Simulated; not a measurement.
# CH3BFN: single points with varied inputs

Aim: run CH3BFN under a spread of inputs, and see what each costs and gives.

Method: the settings change from run to run; program: unnamed code, Gaussian basis.

## Step 1: The molecule

The structure was relaxed beforehand with PBE0-D4 in a triple-zeta def2 set.

SMILES `FB1CN1`, 7 atoms, charge 0, spin multiplicity 1.

Atoms are counted from 1 here; the program's logs count them from 0.

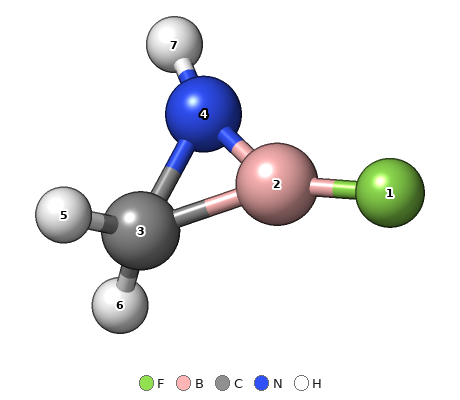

The structure; fluorine green, boron pink, carbon grey, nitrogen blue, hydrogen white; atoms are numbered from 1 in the order of the file.

## Step 2: B3LYP/cc-pVTZ

This run has coordinates scaled by 1.12, density fitting with cc-pVTZ-jkfit, D3(BJ) with three-body dispersion.

in.yaml

```yaml
crystal:
  periodic: [false, false, false]
  atoms:
    - {symbol: F, position_ang: [-1.170992, -2.134924, 0.624194]}
    - {symbol: B, position_ang: [-0.492522, -0.895850, 0.210377]}
    - {symbol: C, position_ang: [0.450448, 0.520296, 0.502766]}
    - {symbol: N, position_ang: [-0.189805, 0.002774, -0.957633]}
    - {symbol: H, position_ang: [1.666729, 0.479443, 0.599090]}
    - {symbol: H, position_ang: [-0.036330, 1.537336, 0.970658]}
    - {symbol: H, position_ang: [-0.158871, 0.414878, -2.000633]}
basis:
  gaussian: {orbitals: cc-pVTZ, fitting: {mean_field: cc-pVTZ-jkfit}}
hamiltonian: {xc: {name: B3LYP}, dispersion: d3bjatm}
output: {forces: true}
```

Started as:

```bash
> dft run in.yaml --threads 2 --pin off --events-out ev --progress --plain --max-ram 4352MiB
```

The log of the run (excerpt; [...] marks lines left out):

```text
Functional definition: B3LYP
  name "B3LYP"
  cite "Stephens, Devlin, Chabalowski & Frisch, J. Phys. Chem. 98, 11623 (1994) doi:10.1021/j100096a001"
  cite "Becke, Phys. Rev. A 38, 3098 (1988) doi:10.1103/PhysRevA.38.3098"
  cite "Lee, Yang & Parr, Phys. Rev. B 37, 785 (1988) doi:10.1103/PhysRevB.37.785"
  cite "Vosko, Wilk & Nusair, Can. J. Phys. 58, 1200 (1980) doi:10.1139/p80-159"
[...]
406 factors; integrals over basis functions are off by at most 8.4e-1 eV
[...]
mean field -5969.99086822 eV, -219.3931178019 hartree, gradient 6.7e-5 eV, S^2 0.000000; 0 other end points of the search recorded, 0 dependent functions left out
[...]
reference -5969.99109958 eV, -219.3931263041 hartree; 15, 15 occupied and 147, 147 virtual orbitals, 406 factors
Total energy: -5970.14093094 eV, -219.3986325053 hartree
Atom 0 at    -1.170992    -2.134924     0.624194 Å, force     2.181100     4.015178    -1.420440 eV/Å
Atom 1 at    -0.492522    -0.895850     0.210377 Å, force     0.540133     1.599781    -2.084931 eV/Å
Atom 2 at     0.450448     0.520296     0.502766 Å, force    -0.597956    -0.699445    -0.754376 eV/Å
Atom 3 at    -0.189805     0.002774    -0.957633 Å, force    -0.025649    -0.947732     2.546267 eV/Å
Atom 4 at     1.666729     0.479443     0.599090 Å, force    -3.179505     0.084923    -0.378864 eV/Å
Atom 5 at    -0.036330     1.537336     0.970658 Å, force     1.214792    -2.644741    -1.338153 eV/Å
Atom 6 at    -0.158871     0.414878    -2.000633 Å, force    -0.132914    -1.407964     3.430497 eV/Å
Dipole moment:     0.179685     0.362599    -0.212110 e Å
```

It took 1.4 s on 2 threads of Arm Neoverse V2, shared host.

Largest force 4.785 eV/Å, dipole 2.19 D.

## Step 3: B2GP-PLYP/def2-mTZVPP

This run has charge +1, multiplicity 2, atoms shaken by 0.15 Å, high accuracy, the search for lower states set to light.

in.yaml

```yaml
crystal:
  periodic: [false, false, false]
  atoms:
    - {symbol: F, position_ang: [-1.222860, -1.950462, 0.318153]}
    - {symbol: B, position_ang: [-0.566731, -0.618220, 0.117581]}
    - {symbol: C, position_ang: [0.493440, 0.347367, 0.407733]}
    - {symbol: N, position_ang: [-0.249268, 0.264787, -0.755570]}
    - {symbol: H, position_ang: [1.252050, 0.344728, 0.154628]}
    - {symbol: H, position_ang: [0.028518, 1.543439, 0.915669]}
    - {symbol: H, position_ang: [-0.247380, 0.445599, -1.975899]}
basis:
  gaussian: {orbitals: def2-mTZVPP}
total_charge: 1
magnetization: {spin_polarized: true, initial_magnetization: 1}
hamiltonian: {xc: {name: B2GP-PLYP}}
accuracy: high
scf: {lower_state_search: light}
output: {forces: true}
```

Same command.

The log of the run (excerpt; [...] marks lines left out):

```text
Functional definition: B2GP-PLYP
  name "B2GP-PLYP"
  cite "Karton, Tarnopolsky, Lamère, Schatz & Martin, J. Phys. Chem. A 112, 12868 (2008) doi:10.1021/jp801805p"
  cite "Becke, Phys. Rev. A 38, 3098 (1988) doi:10.1103/PhysRevA.38.3098"
  cite "Lee, Yang & Parr, Phys. Rev. B 37, 785 (1988) doi:10.1103/PhysRevB.37.785"
[...]
2063 factors; integrals over basis functions are off by at most 3.9e-9 eV
[...]
mean field -5943.20774438 eV, -218.4088561550 hartree, gradient 4.3e-8 eV, S^2 0.777682; 0 other end points of the search recorded, 0 dependent functions left out
4 core orbitals not correlated: weight in the atoms' cores, before any rotation towards them, 1.000 or more for the frozen orbitals, at most 0.000 for the correlated occupied ones
reference -5943.20776040 eV, -218.4088567439 hartree; 11, 10 occupied and 86, 87 virtual orbitals, 2063 factors
second order -18.79408585 eV of doubles, -0.00000000 eV of singles
[...]
Total energy: -5949.97363131 eV, -218.6574979137 hartree
Atom 0 at    -1.222860    -1.950462     0.318153 Å, force     2.579111     5.781996    -0.750180 eV/Å
Atom 1 at    -0.566731    -0.618220     0.117581 Å, force    -5.813209   -11.197542     5.214119 eV/Å
Atom 2 at     0.493440     0.347367     0.407733 Å, force   -21.828312     3.834626     7.074541 eV/Å
Atom 3 at    -0.249268     0.264787    -0.755570 Å, force    -1.070984     3.961447   -10.291796 eV/Å
Atom 4 at     1.252050     0.344728     0.154628 Å, force    24.324149     0.850110    -5.559818 eV/Å
Atom 5 at     0.028518     1.543439     0.915669 Å, force     1.266049    -2.772746    -0.352313 eV/Å
Atom 6 at    -0.247380     0.445599    -1.975899 Å, force     0.543197    -0.457891     4.665447 eV/Å
Dipole moment:     0.440343     1.137519    -0.441241 e Å
```

Run time: 24 s. Hardware: 2 threads of Arm Neoverse V2, shared host; peak memory 0.81 GiB.

Largest force 24.966 eV/Å, ⟨S²⟩ 0.778.

## Step 4: B97M-V/def2-mTZVPP

This run has charge +1, multiplicity 2, high accuracy.

in.yaml

```yaml
crystal:
  periodic: [false, false, false]
  atoms:
    - {symbol: F, position_ang: [-1.045529, -1.906182, 0.557316]}
    - {symbol: B, position_ang: [-0.439752, -0.799866, 0.187837]}
    - {symbol: C, position_ang: [0.402186, 0.464550, 0.448898]}
    - {symbol: N, position_ang: [-0.169469, 0.002477, -0.855030]}
    - {symbol: H, position_ang: [1.488151, 0.428074, 0.534902]}
    - {symbol: H, position_ang: [-0.032438, 1.372622, 0.866659]}
    - {symbol: H, position_ang: [-0.141849, 0.370427, -1.786280]}
basis:
  gaussian: {orbitals: def2-mTZVPP}
total_charge: 1
magnetization: {spin_polarized: true, initial_magnetization: 1}
hamiltonian: {xc: {name: B97M-V}}
accuracy: high
output: {forces: true}
```

The command is unchanged.

The log of the run (excerpt; [...] marks lines left out):

```text
Functional definition: B97M-V
  name "B97M-V"
  cite "Mardirossian & Head-Gordon, J. Chem. Phys. 142, 074111 (2015) doi:10.1063/1.4907719"
  cite "Becke, J. Chem. Phys. 107, 8554 (1997) doi:10.1063/1.475007"
  cite "Vydrov & Van Voorhis, J. Chem. Phys. 133, 244103 (2010) doi:10.1063/1.3521275"
  # Of w^i u^j: cxij and so on, Table III.
[...]
  gx(w, u) = cx00 + cx01*u + cx02*u^2 + (cx10 + cx11*u)*w
  gss(w, u) = css00 + css02*u^2 + css10*w + (css32*w^3 + css42*w^4)*u^2
  gos(w, u) = cos00 + cos01*u + cos03*u^3 + cos10*w + cos32*w^3*u^2
[...]
      + integral(e_c_pw_mod_opposite_spin*gos(b97_w_opposite, b97_u_opposite)) + vv10(b, c)
2057 factors; integrals over basis functions are off by at most 3.7e-9 eV
[...]
mean field -5960.91738481 eV, -219.0596734367 hartree, gradient 9.3e-8 eV, S^2 0.755455; 3 other end points of the search recorded, 0 dependent functions left out
[...]
reference -5960.91739015 eV, -219.0596736331 hartree; 15, 14 occupied and 86, 87 virtual orbitals, 2057 factors
Total energy: -5960.91739015 eV, -219.0596736331 hartree
Atom 0 at    -1.045529    -1.906182     0.557316 Å, force     0.906050     1.763262    -0.859044 eV/Å
Atom 1 at    -0.439752    -0.799866     0.187837 Å, force    -1.166886    -3.521053     4.698325 eV/Å
Atom 2 at     0.402186     0.464550     0.448898 Å, force    -1.410125    -2.032748    -0.717331 eV/Å
Atom 3 at    -0.169469     0.002477    -0.855030 Å, force     1.428006     2.990092    -1.954951 eV/Å
Atom 4 at     1.488151     0.428074     0.534902 Å, force     0.281795     0.220993    -0.215311 eV/Å
Atom 5 at    -0.032438     1.372622     0.866659 Å, force     0.008054     0.381880    -0.147919 eV/Å
Atom 6 at    -0.141849     0.370427    -1.786280 Å, force    -0.046892     0.197575    -0.803770 eV/Å
Dipole moment:     0.385410     0.782382    -0.461185 e Å
```

It took 40 s on 2 threads of Arm Neoverse V2, shared host; peak memory 0.74 GiB.

Largest force 5.986 eV/Å, ⟨S²⟩ 0.755.

## Step 5: wB97/aug-cc-pVDZ

This run has charge +1, multiplicity 2, atoms shaken by 0.08 Å, a point charge of -1.00 e beside it.

in.yaml

```yaml
crystal:
  periodic: [false, false, false]
  atoms:
    - {symbol: F, position_ang: [-0.938138, -1.901891, 0.554813]}
    - {symbol: B, position_ang: [-0.390270, -0.714492, 0.207293]}
    - {symbol: C, position_ang: [0.369630, 0.657531, 0.421370]}
    - {symbol: N, position_ang: [-0.165622, 0.066824, -0.904208]}
    - {symbol: H, position_ang: [1.528283, 0.458659, 0.480153]}
    - {symbol: H, position_ang: [-0.119117, 1.418717, 0.812535]}
    - {symbol: H, position_ang: [-0.136403, 0.303655, -1.771887]}
basis:
  gaussian: {orbitals: aug-cc-pVDZ, point_charges: [{charge: -1.00, position_ang: [6.301, 0.653, 0.343]}]}
total_charge: 1
magnetization: {spin_polarized: true, initial_magnetization: 1}
hamiltonian: {xc: {name: wB97}}
output: {forces: true}
```

The command is unchanged.

The log of the run (excerpt; [...] marks lines left out):

```text
Functional definition: wB97
  name "wB97"
  cite "Chai & Head-Gordon, J. Chem. Phys. 128, 084106 (2008) doi:10.1063/1.2834918"
  cite "Becke, J. Chem. Phys. 107, 8554 (1997) doi:10.1063/1.475007"
[...]
  # The coefficients of nought are those of the uniform gas.
[...]
      + integral(e_c_pw_opposite_spin*poly(b97_u_opposite, 1, cos1, cos2, cos3, cos4))
1033 factors; their error is unknown
574 factors; integrals over basis functions are off by at most 9.9e-6 eV
[...]
mean field -5960.41149970 eV, -219.0410825019 hartree, gradient 2.8e-5 eV, S^2 0.756862; 2 other end points of the search recorded, 0 dependent functions left out
[...]
reference -5960.41148635 eV, -219.0410820112 hartree; 15, 14 occupied and 104, 105 virtual orbitals, 1033 factors
Total energy: -5960.41148635 eV, -219.0410820112 hartree
Atom 0 at    -0.938138    -1.901891     0.554813 Å, force     0.904912     2.074083    -0.660463 eV/Å
Atom 1 at    -0.390270    -0.714492     0.207293 Å, force    -0.401984    -2.838773     3.713910 eV/Å
Atom 2 at     0.369630     0.657531     0.421370 Å, force     2.011103    -7.686460    -3.150870 eV/Å
Atom 3 at    -0.165622     0.066824    -0.904208 Å, force     1.390162     0.533758     6.451424 eV/Å
Atom 4 at     1.528283     0.458659     0.480153 Å, force    -1.510966     0.681891    -0.064569 eV/Å
Atom 5 at    -0.119117     1.418717     0.812535 Å, force    -1.994178     4.870528     1.674010 eV/Å
Atom 6 at    -0.136403     0.303655    -1.771887 Å, force    -0.006127     2.391558    -7.934582 eV/Å
Dipole moment:     0.481187     0.780452    -0.437862 e Å
```

Run time: 17 s. Hardware: 2 threads of Arm Neoverse V2, shared host; peak memory 0.41 GiB.

Largest force 8.547 eV/Å, ⟨S²⟩ 0.757.

(Part 1 of 2 ends here.)
